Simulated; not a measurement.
## A series of single points on ZnSe

System: ZnSe (P2₁/m, 4 atoms in the cell).
Method: DFT PBEsol, scalar-relativistic, plane waves, PAW, PAW set soft_1, no spin polarisation.

The 6 runs differ only in the geometry, by an even scaling of the cell at fixed fractional positions. The structure derives from a Materials Project entry.

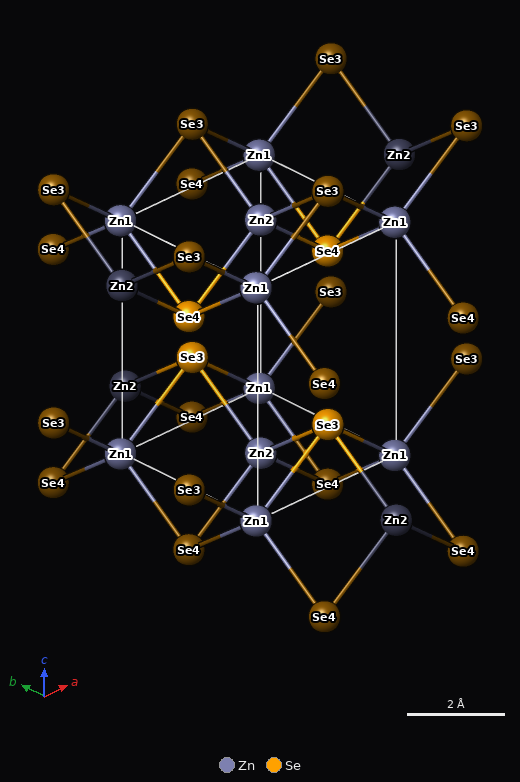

Figure 1. The structure of run 4 (ball-and-stick view of the cell of the calculation, set on other vectors, seen at an oblique angle; neighbours outside the cell are drawn fainter; atoms are numbered from 1 in the order of the input). An atom can appear more than once, as a periodic image.

## Input of run 4
```yaml
crystal:
  lattice:
    - [4.0261152317, 0.0, 0.0]
    - [0.0, 4.0261152317, 0.0]
    - [0.0, 0.0, 5.5286397337]
  atoms:
    - { symbol: Zn, position: [0.0, -0.0111025138, 0.0] }
    - { symbol: Zn, position: [0.5, 0.5111025138, 0.0] }
    - { symbol: Se, position: [0.0, 0.506795261, 0.2681677028] }
    - { symbol: Se, position: [0.5, -0.006795261, 0.7318322972] }
basis:
  ecutwfc: 520.0
kpoints:
  mp_grid: { grid: [8, 8, 6] }
hamiltonian:
  xc: pbesol
  pseudopotentials: { kind: paw, paw: { folder: soft_1 } }
scf:
  occupations: { method: gaussian, width: 0.05 }
output:
  forces: true
  stress: true
  eigenvalues: true
```

Command:
```bash
dft run input.yaml --threads 2 --pin off --max-ram 4096MiB --backend cpu --events-out ev --progress --plain --runs-dir out
```

Lattice vectors (Å) and fractional positions of run 4:
```
   4.026115    0.000000    0.000000
   0.000000    4.026115    0.000000
   0.000000    0.000000    5.528640
Zn  0.000000 -0.011103  0.000000
Zn  0.500000  0.511103  0.000000
Se  0.000000  0.506795  0.268168
Se  0.500000 -0.006795  0.731832
```

Run 2 differs from it as follows:
```diff
-    - [4.0261152317, 0.0, 0.0]
-    - [0.0, 4.0261152317, 0.0]
-    - [0.0, 0.0, 5.5286397337]
+    - [3.9588791073, 0.0, 0.0]
+    - [0.0, 3.9588791073, 0.0]
+    - [0.0, 0.0, 5.4363114501]
```

## Results, with one run withheld

| run | volume per atom (Å³) | free energy per atom, from the lowest run given (meV) | pressure (GPa) | gap on the mesh (eV) |
| --- | --- | --- | --- | --- |
| 1 | 20.766 | 29.66 | 6.00 | 1.84 |
| 2 | 21.300 | ? | ? | ? |
| 3 | 21.851 | 3.54 | 1.90 | 1.73 |
| 4 | 22.404 | 0.00 | 0.19 | 1.69 |
| 5 | 22.967 | 2.03 | −1.31 | 1.64 |
| 6 | 23.546 | 9.27 | −2.66 | 1.60 |

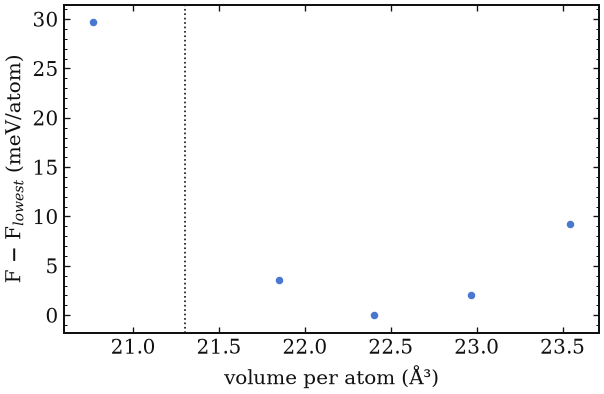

Figure 2. Free energy per atom of the runs given; the dotted line marks run 2.

Fit the runs given and predict run 2.

A cubic polynomial in V^(−2/3) (the Birch–Murnaghan form), fitted to the 5 runs given, misses them by under 0.01 meV per atom. With x = V^(−2/3) − 0.12633 Å⁻², it reads F = 0.32145 + 960.92 x + 6.3802e+05 x² + 1.4771e+06 x³ (meV per atom). At run 2 it gives 13.33 meV per atom, and the run itself gives 13.33. The slope of the fit gives a pressure −dF/dV of 3.84 GPa there, and the run prints 3.84 GPa. The fit has its minimum at 22.472 Å³ per atom, where V d²F/dV² gives 63.4 GPa. Cell shape and fractional positions are held, so this is the stiffness under even scaling; the relaxed bulk modulus wasn't computed and can be far lower in a crystal of layers, chains or molecules like this one. The gap on the mesh goes, without turning, from 1.84 eV in run 1 to 1.60 eV in run 6; run 2 has 1.78 eV. These are gaps of this functional on this mesh, which can miss the band edges; they aren't the measured gap.

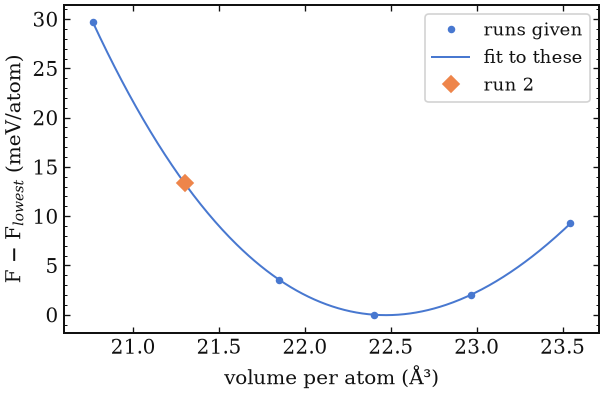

Figure 3. The fit and the withheld run.

## Output, shortened to warnings, some set-up lines, iterations and results (run 2)
```
Warning: [file] the record states the generating functional pbe (its physics header spells it `PBE`), which answers neither for hamiltonian.xc's functional nor for the pbesol family's — results may be inconsistent (PPs are generated against a specific XC)
Warning: [file] the record states the generating functional pbe (its physics header spells it `PBE`), which answers neither for hamiltonian.xc's functional nor for the pbesol family's — results may be inconsistent (PPs are generated against a specific XC)
Basis set: ecut = 520 eV, 2333 PW (Γ), exchange–correlation on 60×60×90 points (8 copies of the dense FFT grid, shifted against one another)
Symmetry: 4 space group operations
k-points: 130 of 384
Initial density: superposition of atomic densities (chi_scale 0.1, normalization cell, long waves kept (reshape's long-wave potential 0.10 eV rms))
[...]
SCF iter   1: F=—  HF=-17413.380881 eV  |F-HF|=—  |Δ(HF+E_count)|=         —  Δρ=6.50e-2  dr2=4.10e0  ethr=3.10e-3  ⟨swp⟩=6.6  Hψ=20135  notcnv=0
SCF iter   2: F=—  HF=-17412.389841 eV  |F-HF|=—  |Δ(HF+E_count)|=   9.91e-1  Δρ=1.82e-2  dr2=4.31e-1  ethr=3.10e-3  ⟨swp⟩=3.0  Hψ=8468  notcnv=0  defer=232
SCF iter   3: F=—  HF=-17412.226291 eV  |F-HF|=—  |Δ(HF+E_count)|=   1.64e-1  Δρ=1.28e-2  dr2=1.37e-1  ethr=7.69e-4  ⟨swp⟩=2.1  Hψ=7691  notcnv=0  defer=120
SCF iter   4: F=—  HF=-17412.196947 eV  |F-HF|=—  |Δ(HF+E_count)|=   2.93e-2  Δρ=5.63e-3  dr2=1.82e-2  ethr=2.45e-4  ⟨swp⟩=2.9  Hψ=7301  notcnv=0  defer=130
SCF iter   5: F=—  HF=-17412.201862 eV  |F-HF|=—  |Δ(HF+E_count)|=   4.91e-3  Δρ=1.01e-3  dr2=9.80e-4  ethr=3.24e-5  ⟨swp⟩=2.0  Hψ=7671  notcnv=0  defer=130
SCF iter   6: F=—  HF=-17412.201329 eV  |F-HF|=—  |Δ(HF+E_count)|=   5.33e-4  Δρ=6.30e-4  dr2=2.67e-4  ethr=1.75e-6  ⟨swp⟩=2.0  Hψ=7800  notcnv=0  defer=130
SCF iter   7: F=—  HF=-17412.201505 eV  |F-HF|=—  |Δ(HF+E_count)|=   1.76e-4  Δρ=2.46e-4  dr2=5.92e-5  ethr=4.76e-7  ⟨swp⟩=2.0  Hψ=7800  notcnv=0  defer=130
SCF iter   8: F=—  HF=-17412.201555 eV  |F-HF|=—  |Δ(HF+E_count)|=   5.01e-5  Δρ=4.02e-5  dr2=1.38e-6  ethr=1.06e-7  ⟨swp⟩=2.0  Hψ=6501  notcnv=0  defer=130
SCF iter   9: F=—  HF=-17412.201558 eV  |F-HF|=—  |Δ(HF+E_count)|=   2.80e-6  Δρ=2.02e-5  dr2=2.00e-7  ethr=2.47e-9  ⟨swp⟩=2.0  Hψ=7800  notcnv=0  defer=130
SCF iter  10: F=-17412.201558 eV  HF=-17412.201558 eV  |F-HF|=6.90e-9  |Δ(HF+E_count)|=   1.67e-8  Δρ=2.39e-6  dr2=5.18e-9  ethr=1.79e-10  ⟨swp⟩=10.6  Hψ=20385  notcnv=0
SCF 1 converged in 10 iterations: F = -17412.201558 eV  dr2 = 5.18e-9
SCF converged after 10 iterations
Free energy (F): -17412.201558 eV
Harris-Foulkes:  -17412.201558 eV  (|F-HF|=6.90e-9)
Internal energy: -17412.201558 eV  (E = F + TS)
E sigma→0 (E₀):  -17412.201558 eV
Fermi energy:    8.253260 eV
--- Per-component energies (eV) ---
  E_band       = -751.207765
  E_kinetic    = 519.205842
  E_local      = -9846.788905  (includes V_loc(G=0)·N_el)
  E_nonlocal   = 939.085420
  E_hartree    = 4571.293126
  E_xc         = -325.758615
  E_vxc        = -284.809426  (∫ρ·V_xc dr)
  E_paw        = -7894.012953  (= ΣΔE_a)
  E_vpaw       = -1220.486776  (= ΣTr[D̂ρ^β])
  E_aug_tail   = 0.000176  (compensation charges beyond the density's cutoff)
  E_ewald      = -5378.837265
  E_core_change = 3.611615  (= ΣΔE_core)
  E_smearing   = -0.000000  (= −TS)
  E_closure    = -0.000000  (closes the sum)
  Σ components = -17412.201558   (vs F -17412.201558, Δ=0.00e0)
--- Forces (eV/Å), atoms counted from 1 ---
  atom   1  Zn     0.00000000     0.50425111    -0.04489317
  atom   2  Zn     0.00000000    -0.50425111     0.04489317
  atom   3  Se     0.00000000    -0.38595055     0.60106325
  atom   4  Se     0.00000000     0.38595055    -0.60106325
  max |Σ_I F_I| component: 5.55e-17 eV/Å
--- Stress (GPa, compression-positive) ---
        3.789962       0.000000       0.000000
        0.000000       4.044729      -1.982741
        0.000000      -1.982741       3.681966
  P = ⅓ Tr σ = 3.8389 GPa (38.389 kbar)
```

Warnings of the run: the PAW datasets were made with another functional.

Time and hardware: 6 timed runs behind this (PBEsol single point; inputs of 4 atoms) took 34 to 41 s of wall time each (median 37 s), on 2 threads of Arm Neoverse N1. The hosts were shared, and the program was a development build.
